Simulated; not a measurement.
# Quasiparticle gap of GaS (layers cut from the bulk crystal), part 2 of 3

How far does one-shot GW move the PBEsol gap of GaS (layers cut from the bulk crystal)?

PBEsol, then G0W0 on it, plane waves, PAW. Known limits of the many-body steps: finite bands, screening cutoff and k mesh; no spin-orbit coupling in G0W0; d shells not analysed; screening cutoff under 40 eV in some runs.

So far: Set-up; Relaxing the structure.

### Step 3. The PBEsol band structure

Levels along a band path and on the mesh show where this functional puts the band edges.

This step: DFT, PBEsol, plane waves, PAW; PAW set soft_1.

The cell differs from the one that the last finished run ended in (c 68.300 → 62.400 Å).

The input, input.yaml:

```yaml
crystal:
  lattice:
    - [3.546682713, 0.0, 0.0]
    - [-1.7733413565, 3.0715173286, 0.0]
    - [0.0, 0.0, 62.4]
  atoms:
    - { symbol: S, position: [0.7619484633, 0.2380515367, 0.3430951414] }
    - { symbol: Ga, position: [0.0952817967, 0.9047182033, 0.3605899108] }
    - { symbol: Ga, position: [0.0952817967, 0.9047182033, 0.3993450493] }
    - { symbol: S, position: [0.42861513, 0.57138487, 0.4167688374] }
    - { symbol: S, position: [0.0952817967, 0.9047182033, 0.4632250807] }
    - { symbol: Ga, position: [0.42861513, 0.57138487, 0.4806389071] }
    - { symbol: Ga, position: [0.42861513, 0.57138487, 0.5193610929] }
    - { symbol: S, position: [0.7619484633, 0.2380515367, 0.5367749193] }
    - { symbol: S, position: [0.42861513, 0.57138487, 0.5832311626] }
    - { symbol: Ga, position: [0.7619484633, 0.2380515367, 0.6006549507] }
    - { symbol: Ga, position: [0.7619484633, 0.2380515367, 0.6394100892] }
    - { symbol: S, position: [0.0952817967, 0.9047182033, 0.6569048586] }
  periodic: [true, true, false]
kpoints:
  mp_grid: { grid: [6, 6, 1] }
  band_path:
    path:
      - [0, 0, 0]
      - [0.5, 0, 0]
      - [0.3333333333333, 0.3333333333333, 0]
      - [0, 0, 0]
    npoints: 10
hamiltonian:
  xc: pbesol
  pseudopotentials: { kind: paw, paw: { folder: soft_1 }, xc_functional: pbe }
scf:
  occupations: { method: fermi_dirac, width: 0.02 }
  n_extra_bands: 8
output:
  eigenvalues: true
  forces: true
  stress: true
  write_density: true
  write_potential: true
  elf: true
  volumetric_format: npy
```

Started as:

```bash
> dft run input.yaml --threads 4 --pin off --max-ram 17510MiB --backend cpu --events-out ev --progress --plain --runs-dir out
```

Numbers of over 12 decimals in the logs are rounded to 6 here.

Log:

```text
[...]
Crystal: 12 atoms, lattice volume = 679.767 Å³
Basis set: ecut = 420 eV, 13163 PW (Γ), exchange–correlation on 48×48×864 points (8 copies of the dense FFT grid, shifted against one another)
Bands: 65, of which v1, the nominal top of the filled ones, is band 57 counted from 1 (56 counted from 0)
Symmetry: 12 space group operations
[...]
k-points: 7 of 36
[...]
SCF iter   1: F=—  HF=-27777.508658 eV  |F-HF|=—  |Δ(HF+E_count)|=         —  Δρ=2.59e-2  dr2=4.72e0  ethr=3.10e-3  ⟨swp⟩=12.6  Hψ=2702  notcnv=0
[...]
SCF iter  11: F=-27776.318414 eV  HF=-27776.318414 eV  |F-HF|=8.16e-9  |Δ(HF+E_count)|=   1.82e-8  Δρ=8.86e-7  dr2=5.00e-9  ethr=8.77e-11  ⟨swp⟩=26.7  Hψ=5333  notcnv=0
SCF 1 converged in 11 iterations: F = -27776.318414 eV  dr2 = 5.00e-9
[...]
NSCF: frozen V_eff on 31 k-points
SCF converged after 11 iterations
Free energy (F): -27776.318414 eV
[...]
Internal energy: -27776.318414 eV  (E = F + TS)
E sigma→0 (E₀):  -27776.318414 eV
Fermi energy:    -4.808100 eV
[...]
--- Forces (eV/Å), atoms counted from 1 ---
  atom   1  S     -0.00000000    -0.00000000    -0.06110116
  atom   2  Ga     0.00000000    -0.00000000    -0.04433283
  atom   3  Ga     0.00000000     0.00000000    -0.02944307
  atom   4  S      0.00000000     0.00000000    -0.00623008
  atom   5  S      0.00000000    -0.00000000    -0.00015321
  atom   6  Ga     0.00000000    -0.00000000     0.01286617
  atom   7  Ga     0.00000000     0.00000000    -0.01286617
  atom   8  S      0.00000000     0.00000000     0.00015321
  atom   9  S      0.00000000    -0.00000000     0.00623008
  atom  10  Ga    -0.00000000    -0.00000000     0.02944307
  atom  11  Ga     0.00000000     0.00000000     0.04433283
  atom  12  S      0.00000000     0.00000000     0.06110116
  max |Σ_I F_I| component: 1.39e-17 eV/Å
--- 2D stress c σ (N/m, compression-positive) ---
        4.100907      -0.000000       0.000000
       -0.000000       4.100907       0.000000
        0.000000       0.000000       0.000000
  P = ½ c Tr σ = 4.1009 N/m
--- Band table (eV; the first three rows and the last of 7) ---
  k-point 0: bands = [... 53 lower, -6.9234, -6.8966, -6.3011, -5.6675, -3.7142, -3.4294, -3.1822, -2.6049, ... 4 higher]
  k-point 1: bands = [... 53 lower, -7.2704, -6.5575, -6.1682, -5.7877, -2.7857, -2.7008, -2.5967, -2.0249, ... 4 higher]
  k-point 2: bands = [... 53 lower, -7.8659, -6.7519, -6.6616, -6.5955, -3.7154, -3.4715, -3.2481, -2.9367, ... 4 higher]
  k-point 6: bands = [... 53 lower, -8.1952, -7.5739, -7.5739, -7.4937, -3.2447, -3.2447, -2.9515, -2.8665, ... 4 higher]
```

Run time: 19 s. Hardware: 4 threads of Arm Neoverse V2, shared host; peak memory 1.6 GiB.

Numbers from this step:

```yaml
filled_bands: 57
gap: 1.733 eV
valence_top_at: k = (0.033, 0.033, 0.000)
conduction_bottom_at: M
least_direct_gap: 1.953 eV
cell_height: 62.40 Å
thickness_between_outer_atoms: 19.58 Å
ionisation_potential_top_face: 5.660 eV
electron_affinity_top_face: 3.927 eV
```

Over mesh and path the gap is 1.733 eV, from k = (0.033, 0.033, 0.000) to k = (0.500, 0.000, 0.000). The least direct gap found is 1.953 eV, at k = Γ. On the 6×6×1 mesh alone the same run gives 1.740 eV, so that mesh misses an edge of PBEsol: 1.740 − 1.733 = +0.007 eV.

Electronic bands along the path, in eV, zero at the top of the highest nominally filled band:

```csv
point,band 54,band 55,band 56,band 57,band 58,band 59,band 60,band 61
Γ,-1.26,-1.24,-0.64,-0.01,1.95,2.23,2.48,3.05
M,-2.46,-1.82,-1.60,-1.37,1.73,1.87,2.04,2.22
K,-2.54,-1.91,-1.91,-1.83,2.41,2.41,2.71,2.79
Γ,-1.26,-1.24,-0.64,-0.01,1.95,2.23,2.48,3.05
```

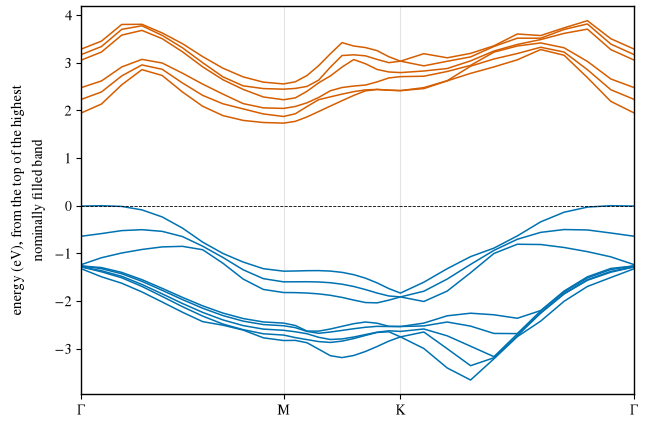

Electronic bands along the path; lines of filled and empty bands in two colours.

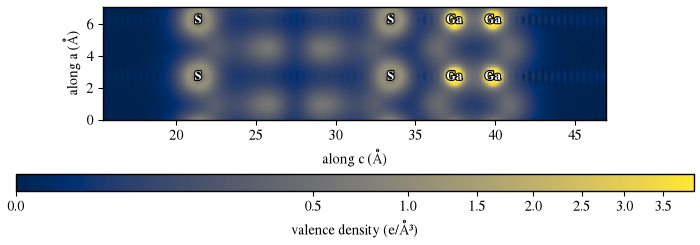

Valence density in the ca plane at fractional y = 0.238, with atoms of S and Ga within 0.2 Å of it. It is the smooth field of the valence electrons, not physical close to the nuclei. The colour scale is stretched toward low values. The far vacuum is left out of the map.

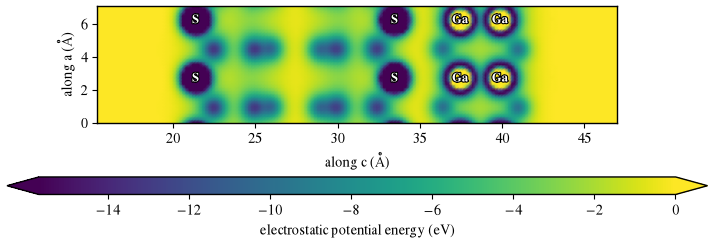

Electrostatic potential energy in the ca plane at fractional y = 0.238, with atoms of S and Ga within 0.2 Å of it. With pseudopotentials it is smooth inside the atoms' cores, unlike the true potential. The far vacuum is left out of the map.

### Step 4. G0W0 on the 6×6×1 mesh

G0W0 replaces the xc potential by a self-energy built once from the orbitals of the start. Levels are corrected in the window of bands that the input names, at points of the mesh.

This step: G0W0 on PBEsol, plane waves, PAW; PAW set soft_1.

Edit input.yaml of step 3 so:

```diff
@@ -21,9 +21,2 @@
   mp_grid: { grid: [6, 6, 1] }
-  band_path:
-    path:
-      - [0, 0, 0]
-      - [0.5, 0, 0]
-      - [0.3333333333333, 0.3333333333333, 0]
-      - [0, 0, 0]
-    npoints: 10
 hamiltonian:
@@ -32,11 +25,9 @@
 scf:
-  occupations: { method: fermi_dirac, width: 0.02 }
-  n_extra_bands: 8
-output:
-  eigenvalues: true
-  forces: true
-  stress: true
-  write_density: true
-  write_potential: true
-  elf: true
-  volumetric_format: npy
+  occupations: { method: fixed }
+  convergence: { dr2_threshold: 1.0e-10 }
+gw:
+  n_empty_bands: 545
+  ecut_chi: 50.0
+  qp_bands: [v4, c4]
+  qp_kpoints: band_edges
+  screening: { model: contour_deformation }
```

Log:

```text
[...]
Crystal: 12 atoms, lattice volume = 679.767 Å³
Basis set: ecut = 420 eV, 13163 PW (Γ)
Bands: 69, of which v1, the nominal top of the filled ones, is band 57 counted from 1 (56 counted from 0)
Symmetry: 12 space group operations
[...]
k-points: 7 of 36
[...]
SCF iter   1: F=—  HF=-27777.504446 eV  |F-HF|=—  |Δ(HF+E_count)|=         —  Δρ=2.58e-2  dr2=4.65e0  ethr=3.10e-3  ⟨swp⟩=7.0  Hψ=2269  notcnv=0  defer=61
[...]
SCF iter  15: F=-27776.318474 eV  HF=-27776.318474 eV  |F-HF|=1.81e-9  |Δ(HF+E_count)|=  4.91e-10  Δρ=2.07e-8  dr2=6.18e-12  ethr=1.00e-12  ⟨swp⟩=3.6  Hψ=1247  notcnv=0
SCF 1 converged in 15 iterations: F = -27776.318474 eV  dr2 = 6.18e-12
[...]
G₀W₀ screening: q 1/7
[... further progress lines ...]
SCF converged after 15 iterations
Free energy (F): -27776.318474 eV
[...]
Internal energy: -27776.318474 eV  (E = F + TS)
E sigma→0 (E₀):  -27776.318474 eV
Fermi energy:    -5.667398 eV
[...]
--- Band table (eV; the first three rows and the last of 7) ---
  k-point 0: bands = [... 53 lower, -6.9233, -6.8965, -6.3010, -5.6674, -3.7140, -3.4293, -3.1821, -2.6048, ... 8 higher]
  k-point 1: bands = [... 53 lower, -7.2703, -6.5574, -6.1681, -5.7876, -2.7856, -2.7006, -2.5965, -2.0248, ... 8 higher]
  k-point 2: bands = [... 53 lower, -7.8658, -6.7518, -6.6615, -6.5954, -3.7153, -3.4714, -3.2480, -2.9366, ... 8 higher]
  k-point 6: bands = [... 53 lower, -8.1951, -7.5738, -7.5738, -7.4936, -3.2446, -3.2446, -2.9514, -2.8664, ... 8 higher]
  ° read free of the cell's end (the report's vacuum.weakly_bound_levels)
--- G₀W₀: contour deformation, 6 samples at zero and on the imaginary axis and 2 off it, 36 q-points, 545 empty bands' worth ---
  eigenvalues of the whole cell's RPA ε∞ on this k-mesh (on a slab, of 1 + 4πα/V) = 1.2982, 3.2631, 3.2631; static W/v taken at q = 0 is 0.400944
  bands read: the sum over 602 bands ends inside a degenerate multiplet in 2 slots, whose members it reads at an even weight; the widest, k=0: bands 602 to 603 (counted from 1) at 1/2 each
  gw.qp_kpoints: band_edges: 7 of 7 stored k-points solved, in 1 pass; an edge of the gap read off the rows below is read off those points alone
    ik  band        ε_KS         Σx   Σc(E_QP)       V_xc       Z   E_QP_lin       E_QP  E_QP is
     0    54     -6.9233   -19.3618     2.2620   -16.7407  0.7647    -7.2842    -7.2824  root
     0    55     -6.8965   -16.5021     1.9431   -14.0646  0.7612    -7.3955    -7.3909  root
     0    56     -6.3010   -16.7214     1.7397   -14.5558  0.7665    -6.7295    -6.7269  root
     0    57     -5.6674   -17.1391     1.5869   -15.2842  0.7721    -5.9362    -5.9354  root
     0    58     -3.7140   -10.4085    -3.4877   -14.8299  0.7917    -2.7697    -2.7803  root
     0    59     -3.4293   -10.4292    -3.4688   -14.8845  0.7870    -2.4295    -2.4428  root
     0    60     -3.1821   -10.3652    -3.6214   -14.9899  0.7857    -2.1649    -2.1789  root
     0    61     -2.6048    -8.8042    -3.9000   -13.6697  0.7922    -1.6258    -1.6393  root
     1    54     -7.2703   -19.1370     2.3420   -16.4113  0.7624    -7.6563    -7.6541  root
     1    55     -6.5574   -16.6605     1.8838   -14.3213  0.7660    -7.0158    -7.0127  root
     1    56     -6.1681   -17.0404     1.8137   -14.8132  0.7671    -6.5839    -6.5815  root
     1    57     -5.7876   -17.4605     1.7494   -15.3927  0.7705    -6.1071    -6.1059  root
     1    58     -2.7856    -9.6214    -3.7075   -14.3007  0.7855    -1.7999    -1.8138  root
     1    59     -2.7006    -9.6470    -3.7012   -14.3549  0.7827    -1.6779    -1.6940  root
     1    60     -2.5965    -9.8366    -3.7654   -14.6276  0.7814    -1.5542    -1.5710  root
     1    61     -2.0248    -9.0606    -3.9176   -13.9851  0.7788    -0.9998    -1.0181  root
     2    54     -7.8658   -18.8622     2.5079   -15.9268  0.7571    -8.2964    -8.2933  root
     2    55     -6.7518   -16.6961     1.8630   -14.4308  0.7662    -7.1566    -7.1542  root
     2    56     -6.6615   -16.8812     1.8711   -14.5841  0.7646    -7.0902    -7.0874  root
     2    57     -6.5954   -17.0977     1.9140   -14.7872  0.7657    -6.9940    -6.9918  root
     2    58     -3.7153    -7.9389    -3.4415   -12.0335  0.7955    -3.0571    -3.0623  root
     2    59     -3.4714    -8.3163    -3.4384   -12.4915  0.7909    -2.7274    -2.7347  root
     2    60     -3.2480    -9.0675    -3.5200   -13.4438  0.7877    -2.3816    -2.3918  root
     2    61     -2.9366    -8.5346    -3.5766   -12.9376  0.7866    -2.1001    -2.1102  root
     3    54     -8.1233   -18.7644     2.5841   -15.7366  0.7544    -8.5705    -8.5669  root
     3    55     -7.4815   -16.7348     2.2309   -14.0496  0.7542    -7.9396    -7.9358  root
     3    56     -7.2579   -16.7600     2.0817   -14.2132  0.7576    -7.7267    -7.7229  root
     3    57     -7.0334   -16.9236     1.9951   -14.5161  0.7634    -7.4484    -7.4458  root
     3    58     -3.9269    -8.1773    -3.2967   -12.0000  0.7941    -3.3978    -3.4010  root
     3    59     -3.7873    -9.2761    -3.4189   -13.6058  0.7930    -2.8665    -2.8765  root
     3    60     -3.6182    -8.6644    -3.3130   -12.6130  0.7888    -2.9774    -2.9827  root
     3    61     -3.4359    -9.0441    -3.4724   -13.4376  0.7886    -2.5031    -2.5150  root
     4    54     -8.0219   -18.0241     2.7109   -14.8418  0.7390    -8.4974    -8.4933  root
     4    55     -6.4683   -16.9323     1.8517   -14.6709  0.7677    -6.8803    -6.8780  root
     4    56     -6.3644   -17.1645     1.8719   -14.8825  0.7658    -6.7769    -6.7745  root
     4    57     -6.2937   -17.3287     1.8878   -15.0738  0.7673    -6.6626    -6.6608  root
     4    58     -2.5982    -8.2659    -3.6275   -12.6191  0.7856    -1.8645    -1.8726  root
     4    59     -2.4664    -8.3990    -3.6282   -12.7978  0.7820    -1.6857    -1.6958  root
     4    60     -2.3083    -8.6873    -3.6812   -13.1523  0.7797    -1.5139    -1.5246  root
     4    61     -2.2756   -10.3500    -3.7950   -15.2425  0.7743    -1.1568    -1.1781  root
[...]
5    58     -3.3124    -8.0824    -3.4341   -12.1018  0.7899    -2.7226    -2.7271  root
     5    59     -3.1736    -8.0963    -3.4236   -12.1618  0.7867    -2.5259    -2.5318  root
     5    60     -3.0354    -8.3549    -3.4725   -12.5224  0.7858    -2.3336    -2.3404  root
     5    61     -2.7179    -9.7664    -3.6130   -14.3229  0.7820    -1.7609    -1.7745  root
     6    54     -8.1951   -17.7870     2.8420   -14.3821  0.7252    -8.7664    -8.7580  root
     6    55     -7.5738   -16.3277     1.9410   -13.9250  0.7647    -8.0391    -8.0356  root
     6    56     -7.5738   -16.3277     1.9410   -13.9250  0.7647    -8.0391    -8.0356  root
     6    57     -7.4936   -16.5397     1.9799   -14.1395  0.7668    -7.9167    -7.9140  root
     6    58     -3.2446    -7.1077    -3.4929   -11.1537  0.7924    -2.6876    -2.6916  root
     6    59     -3.2446    -7.1077    -3.4929   -11.1537  0.7924    -2.6876    -2.6916  root
     6    60     -2.9514    -7.6192    -3.5232   -11.7827  0.7861    -2.3050    -2.3111  root
     6    61     -2.8664    -7.5087    -3.5126   -11.6419  0.7840    -2.2399    -2.2459  root
```

The job ended after 14 min (4 threads; peak memory 5.8 GiB).

Numbers from this step:

```
bands summed                                    : 602
plane waves in the screening matrix             : 515
q-points in the mesh                            : 36
G0W0 gap over the corrected points              : 2.534 eV
k of the valence top                            : 0, 0, 0
k of the conduction bottom                      : 0, -0.5, 0
starting gap on the mesh                        : 1.740 eV
Z at the valence top                            : 0.7721
Z at the conduction bottom                      : 0.7941
least direct G0W0 gap over the corrected points : 3.155 eV
```

Over all 7 irreducible mesh points the G0W0 gap is 2.534 eV, from k = Γ to k = (0.000, -0.500, 0.000). The PBEsol gap of this run on the mesh is 1.740 eV. The two states that bound the G0W0 gap lie that far apart at the start, so the correction of the gap is 2.534 − 1.740 = +0.794 eV.

Labels follow the order of the start: v1 is the top filled band, c1 the lowest empty one; levels that stay degenerate share a row, the window can cut a multiplet, doubted levels are not marked in this list, bands outside the window were not corrected, and the list may be a part of the corrected levels. The levels before and after the correction (eV, zero at the valence-band top of each column):

|  | conduction bottom | valence top |
| --- | --- | --- |
| Kohn-Sham | 1.74 | 0.00 |
| G0W0 | 2.53 | 0.00 |

|  | level | occupation | energy (eV) |
| --- | --- | --- | --- |
| Kohn-Sham | Γ v3 | 2 | -1.229 |
| Kohn-Sham | Γ v2 | 2 | -0.634 |
| Kohn-Sham | Γ v1 | 2 | 0.000 |
| Kohn-Sham | Γ c1 | 0 | 1.953 |
| Kohn-Sham | Γ c2 | 0 | 2.238 |
| Kohn-Sham | Γ c3 | 0 | 2.485 |
| Kohn-Sham | (0 -0.5 0) v3 | 2 | -1.814 |
| Kohn-Sham | (0 -0.5 0) v2 | 2 | -1.590 |
| Kohn-Sham | (0 -0.5 0) v1 | 2 | -1.366 |
| Kohn-Sham | (0 -0.5 0) c1 | 0 | 1.740 |
| Kohn-Sham | (0 -0.5 0) c2 | 0 | 1.880 |
| Kohn-Sham | (0 -0.5 0) c3 | 0 | 2.049 |
| G0W0 | Γ v3 | 2 | -1.456 |
| G0W0 | Γ v2 | 2 | -0.791 |
| G0W0 | Γ v1 | 2 | 0.000 |
| G0W0 | Γ c1 | 0 | 3.155 |
| G0W0 | Γ c2 | 0 | 3.493 |
| G0W0 | Γ c3 | 0 | 3.756 |
| G0W0 | (0 -0.5 0) v3 | 2 | -2.000 |
| G0W0 | (0 -0.5 0) v2 | 2 | -1.788 |
| G0W0 | (0 -0.5 0) v1 | 2 | -1.510 |
| G0W0 | (0 -0.5 0) c1 | 0 | 2.534 |
| G0W0 | (0 -0.5 0) c2 | 0 | 3.059 |
| G0W0 | (0 -0.5 0) c3 | 0 | 2.953 |

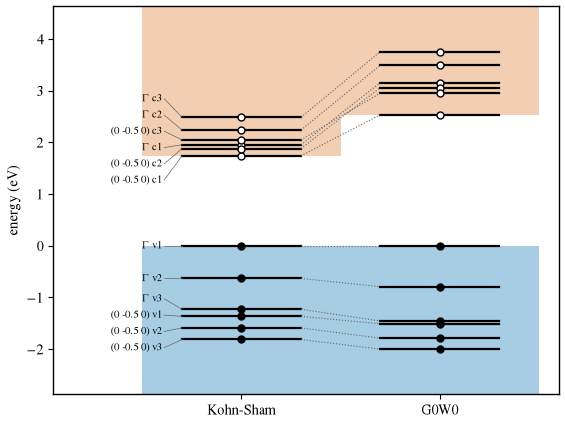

Levels before and after the correction. Shaded: valence and conduction bands. Filled marks are occupied levels, open marks empty ones.

The parts of the quasiparticle energy for the two states that bound the G0W0 gap, in eV on the run's own scale (QP = start + Σx + Σc − Vxc, with Σc at the quasiparticle energy):

| edge | k | band | start | Σx | Σc | Vxc | Z | QP |
| --- | --- | --- | --- | --- | --- | --- | --- | --- |
| valence top | Γ | 57 | −5.667 | −17.139 | 1.587 | −15.284 | 0.772 | −5.935 |
| conduction bottom | (0.000, -0.500, 0.000) | 58 | −3.927 | −8.177 | −3.297 | −12.000 | 0.794 | −3.401 |

[end of part 2 of 3]

[Paths, hosts, dates, memory and timing lines, banners, echoed tables and standing remarks are left out of the program output.]

[Logs are printed without paths, hosts, clocks, repeated set-up lines and the standing remarks that a program may print on its own settings, such as how far it seeks lower states.]

[Runs of the session that timed out or met a known fault of the program may be left out.]

[Cells called generated may have been cut or substituted from an entry of the Crystallography Open Database or the Materials Project.]

[Hosts, paths, dates, database ids (printed as entryN), source tags and the programs' standing remarks are cut or masked in the printed files.]
